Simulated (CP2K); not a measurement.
**CH4O (methanol): r2SCAN/def2-TZVP**

Aim: the vertical ionisation energy of CH4O (methanol) at r2SCAN/def2-TZVP, from 2 runs. 

The results are computed with CP2K 2026.2.

2 further runs of the same task are left out: 2 set aside as unsound or not needed.

**What was measured.**

From NIST CCCBDB, for the gas: vertical ionisation energy 10.96 eV; dipole moment 1.7 D.

How close the calculation comes is told below.

### Step 1. The system as given

CH4O has 6 atoms, charge 0, and is taken as a singlet. As SMILES, `CO`. The shape is that of a PBE0-D4/def2-TZVP optimisation.

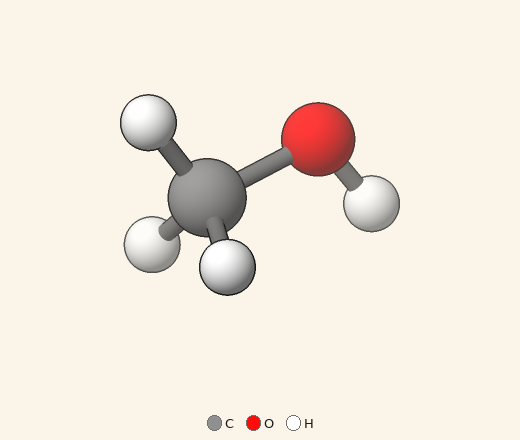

The structure, seen from a chosen angle (carbon grey, oxygen red, hydrogen white).

### Step 2. A single-point energy at r2SCAN/def2-TZVP

Input file gas.inp:

```
&GLOBAL
    PROJECT gas
    RUN_TYPE ENERGY
    PRINT_LEVEL MEDIUM
&END GLOBAL
&FORCE_EVAL
    METHOD Quickstep
    &DFT
        BASIS_SET_FILE_NAME ./def2_tzvp.basis
        POTENTIAL_FILE_NAME POTENTIAL
        # Quickstep
        &QS
            METHOD GAPW
            EPS_DEFAULT 1.0E-10
        &END QS
        # plane-wave cutoff in Ry
        &MGRID
            CUTOFF 280
            REL_CUTOFF 50
            NGRIDS 4
        &END MGRID
        # cluster boundary conditions
        &POISSON
            PERIODIC NONE
            POISSON_SOLVER MULTIPOLE
        &END POISSON
        # self-consistent field
        &SCF
            SCF_GUESS ATOMIC
            EPS_SCF 1.0E-06
            MAX_SCF 40
            &OT
                MINIMIZER DIIS
                PRECONDITIONER FULL_SINGLE_INVERSE
            &END OT
            &OUTER_SCF
                EPS_SCF 1.0E-06
                MAX_SCF 5
            &END OUTER_SCF
        &END SCF
        # functional
        &XC
            &XC_FUNCTIONAL
                &MGGA_X_R2SCAN
                &END MGGA_X_R2SCAN
                &MGGA_C_R2SCAN
                &END MGGA_C_R2SCAN
            &END XC_FUNCTIONAL
        &END XC
        &PRINT
            &MOMENTS
                PERIODIC F
                REFERENCE COM
                MAX_MOMENT 1
            &END MOMENTS
            &MO_CUBES
                NLUMO 1
                NHOMO -1
                WRITE_CUBE F
            &END MO_CUBES
            &LOWDIN ON
            &END LOWDIN
            &HIRSHFELD OFF
            &END HIRSHFELD
        &END PRINT
    &END DFT
    # structure
    &SUBSYS
        # box in angstrom
        &CELL
            ABC 8.7 9 9.2
            PERIODIC NONE
        &END CELL
        &COORD
            C      4.254550     4.282550     4.281450
            O      4.177950     4.806450     5.587250
            H      3.478250     3.521550     4.196250
            H      5.221750     3.806350     4.077950
            H      4.070250     5.044350     3.513750
            H      4.855050     5.478450     5.686250
        &END COORD
        &KIND C
            BASIS_SET def2-TZVP
            POTENTIAL ALL
            LEBEDEV_GRID 194
            RADIAL_GRID 100
        &END KIND
        &KIND O
            BASIS_SET def2-TZVP
            POTENTIAL ALL
            LEBEDEV_GRID 194
            RADIAL_GRID 100
        &END KIND
        &KIND H
            BASIS_SET def2-TZVP
            POTENTIAL ALL
            LEBEDEV_GRID 194
            RADIAL_GRID 100
        &END KIND
    &END SUBSYS
&END FORCE_EVAL
```

Run with:

```sh
$ OMP_NUM_THREADS=1 cp2k.psmp -i gas.inp -o gas.out
```

Log:

```text
CP2K| version string:                                       CP2K version 2026.2
[...]
 GLOBAL| Method name                                                        CP2K
[...]
 GLOBAL| Run type                                                         ENERGY
[...]
 DFT| Spin restricted Kohn-Sham (RKS) calculation                            RKS
 DFT| Multiplicity                                                             1
[...]
 DFT| Charge                                                                   0
[...]
 FUNCTIONAL| MGGA_X_R2SCAN:
[...]
 FUNCTIONAL| MGGA_C_R2SCAN:
[...]
 QS| Method:                                                                GAPW
[...]
 QS| Density cutoff [a.u.]:                                                140.0
[...]
 QS| Relative density cutoff [a.u.]:                                        25.0
[...]
                             - Atoms:                                          6
[...]
                             - Spherical basis functions:                     86
[...]
 Number of electrons:                                                         18
[...]
     1 OT DIIS     0.80E-01    1.0     0.75522565       -96.1617272316 -9.62E+01
[...]
    40 OT DIIS     0.80E-01    1.1     0.00000080      -115.7027694575 -3.01E-12
  *** SCF run converged in    40 steps ***
[...]
  Overlap energy of the core charge distribution:               0.00000239118664
  Self energy of the core charge distribution:               -107.66476268239731
  Core Hamiltonian energy:                                    -11.60069953850895
  Hartree energy:                                              31.95259735587752
  Exchange-correlation energy:                                 -6.23475014303214
[...]
                     Mulliken Population Analysis
 #  Atom  Element  Kind  Atomic population                           Net charge
       1     C        1          6.107826                             -0.107826
       2     O        2          8.473723                             -0.473723
       3     H        3          0.894390                              0.105610
       4     H        3          0.913921                              0.086079
       5     H        3          0.913584                              0.086416
       6     H        3          0.696556                              0.303444
 # Total charge                             18.000000                 -0.000000
[...]
  Dipole moment [Debye]
    X=  0.1120624E+01 Y=  0.5470066E+00 Z= -0.1074037E+01  Total=      1.6457734
[...]
 HOMO - LUMO gap [eV] :    7.606964
 ENERGY| Total FORCE_EVAL ( QS ) energy [hartree]           -115.702769457525420
[...]
```

Run time: 2.2 min. Hardware: 1 thread of Arm Neoverse V2, shared host; peak memory 0.5 GiB.

### Step 3. The doublet cation, same level

Input file run.inp:

```
&GLOBAL
  PROJECT run
  RUN_TYPE ENERGY
  PRINT_LEVEL MEDIUM
&END GLOBAL

&FORCE_EVAL
  METHOD Quickstep
  &DFT
    BASIS_SET_FILE_NAME ./def2_tzvp.basis
    POTENTIAL_FILE_NAME POTENTIAL
    CHARGE 1
    MULTIPLICITY 2
    UKS T
    &QS
      METHOD GAPW
      EPS_DEFAULT 1.0E-10
    &END QS
    ! real-space grids
    &MGRID
      CUTOFF 280
      REL_CUTOFF 50
      NGRIDS 4
    &END MGRID
    &POISSON
      PERIODIC NONE
      POISSON_SOLVER MULTIPOLE
    &END POISSON
    ! self-consistent field
    &SCF
      SCF_GUESS ATOMIC
      EPS_SCF 1.0E-06
      MAX_SCF 50
      &OT
        MINIMIZER DIIS
        PRECONDITIONER FULL_ALL
      &END OT
      &OUTER_SCF
        EPS_SCF 1.0E-06
        MAX_SCF 10
      &END OUTER_SCF
    &END SCF
    &XC
      &XC_FUNCTIONAL
        &MGGA_X_R2SCAN
        &END MGGA_X_R2SCAN
        &MGGA_C_R2SCAN
        &END MGGA_C_R2SCAN
      &END XC_FUNCTIONAL
    &END XC
    &PRINT
      &MOMENTS
        PERIODIC F
        REFERENCE COM
        MAX_MOMENT 1
      &END MOMENTS
      &MO_CUBES
        NLUMO 3
        NHOMO -1
        WRITE_CUBE F
      &END MO_CUBES
      &LOWDIN ON
      &END LOWDIN
      &HIRSHFELD OFF
      &END HIRSHFELD
    &END PRINT
  &END DFT
  ! structure
  &SUBSYS
    &CELL
      ABC 8.7 9 9.2
      PERIODIC NONE
    &END CELL
    &COORD
      UNIT bohr
      C     -0.1670518    -0.3919292    -0.5209975
      O     -0.3118048     0.5980983     1.9466069
      H     -1.6340462    -1.8300108    -0.6820022
      H      1.6606913    -1.2918168    -0.9055568
      H     -0.5153283     1.0476642    -1.9717402
      H      0.9677287     1.8679943     2.1336898
    &END COORD
    &TOPOLOGY
      &CENTER_COORDINATES
      &END CENTER_COORDINATES
    &END TOPOLOGY
    &KIND C
      BASIS_SET def2-TZVP
      POTENTIAL ALL
      LEBEDEV_GRID 194
      RADIAL_GRID 100
    &END KIND
    &KIND O
      BASIS_SET def2-TZVP
      POTENTIAL ALL
      LEBEDEV_GRID 194
      RADIAL_GRID 100
    &END KIND
    &KIND H
      BASIS_SET def2-TZVP
      POTENTIAL ALL
      LEBEDEV_GRID 194
      RADIAL_GRID 100
    &END KIND
  &END SUBSYS
&END FORCE_EVAL
```

Run with:

```sh
$ OMP_NUM_THREADS=1 cp2k.psmp -i run.inp -o run.out
```

Log:

```text
CP2K| version string:                                       CP2K version 2026.2
[...]
 GLOBAL| Method name                                                        CP2K
[...]
 GLOBAL| Run type                                                         ENERGY
[...]
 DFT| Spin unrestricted (spin-polarized) Kohn-Sham calculation               UKS
 DFT| Multiplicity                                                             2
[...]
 DFT| Charge                                                                   1
[...]
 FUNCTIONAL| MGGA_X_R2SCAN:
[...]
 FUNCTIONAL| MGGA_C_R2SCAN:
[...]
 QS| Method:                                                                GAPW
[...]
 QS| Density cutoff [a.u.]:                                                140.0
[...]
 QS| Relative density cutoff [a.u.]:                                        25.0
[...]
                             - Atoms:                                          6
[...]
                             - Spherical basis functions:                     86
[...]
 Number of electrons:                                                          9
[...]
     1 OT DIIS     0.15E+00    2.0     0.41216165       -95.5145725110 -9.55E+01
[...]
    13 OT DIIS     0.15E+00    2.1     0.00000081      -115.3107341149 -4.14E-10
  *** SCF run converged in    13 steps ***
[...]
  Overlap energy of the core charge distribution:               0.00000239118670
  Self energy of the core charge distribution:               -107.66476268239731
  Core Hamiltonian energy:                                    -12.05043374726543
  Hartree energy:                                              32.53799905047120
  Exchange-correlation energy:                                 -5.89770434185802
[...]
                     Mulliken Population Analysis
 #  Atom  Element  Kind  Atomic population (alpha,beta) Net charge  Spin moment
       1     C        1         3.092338     3.084123    -0.176461     0.008215
       2     O        2         4.379271     3.596478     0.024250     0.782793
       3     H        3         0.390353     0.396997     0.212650    -0.006644
       4     H        3         0.425970     0.307689     0.266341     0.118281
       5     H        3         0.426042     0.307107     0.266851     0.118935
       6     H        3         0.286026     0.307606     0.406368    -0.021579
 # Total charge and spin        9.000000     8.000000     1.000000     1.000000
[...]
  Dipole moment [Debye]
    X=  0.1515852E+01 Y=  0.7797311E+00 Z= -0.1372825E+01  Total=      2.1887070
[...]
 WARNING : did not converge in ot_eigensolver
 number of iterations          299  exceeded maximum
 current gradient / target gradient   3.7787304227428025E-004  /    1.0000000000000001E-005
[...]
 WARNING : did not converge in ot_eigensolver
 number of iterations          299  exceeded maximum
 current gradient / target gradient   4.2489513871309944E-004  /    1.0000000000000001E-005
[...]
 HOMO - LUMO gap [eV] :    2.251538
 ENERGY| Total FORCE_EVAL ( QS ) energy [hartree]           -115.310734114874464
[...]
```

Wall time 2.3 min (1 thread of Arm Neoverse V2, shared host); peak memory 0.63 GiB.

### Step 4. What came out

At r2SCAN/def2-TZVP:

| quantity | value |
| --- | --- |
| singlet CH4O: total energy | -115.70277 Eh |
| singlet CH4O: dipole moment | 1.65 D |
| singlet CH4O: HOMO energy | -6.52 eV |
| singlet CH4O: LUMO energy | 1.09 eV |
| singlet CH4O: HOMO–LUMO gap | 7.61 eV |
| doublet cation: total energy | -115.31073 Eh |
| doublet cation: HOMO energy (highest over α and β) | -16.89 eV |
| doublet cation: LUMO energy (lowest over α and β) | -14.64 eV |
| doublet cation: ⟨S²⟩ | 0.755 |
| vertical ionisation energy (to the doublet cation) | 10.668 eV |

In words: The vertical ionisation energy comes to 10.67 eV (246 kcal/mol). The negative HOMO energy of the first species, 6.52 eV, lies 4.15 eV below that difference. The measured vertical value is 10.96 eV (NIST CCCBDB): this level is 0.29 eV (2.7 %) too low. At r2SCAN/def2-TZVP: The measured dipole moment is 1.70 D (NIST CCCBDB); the computed value is 0.05 D (3 %) too low.
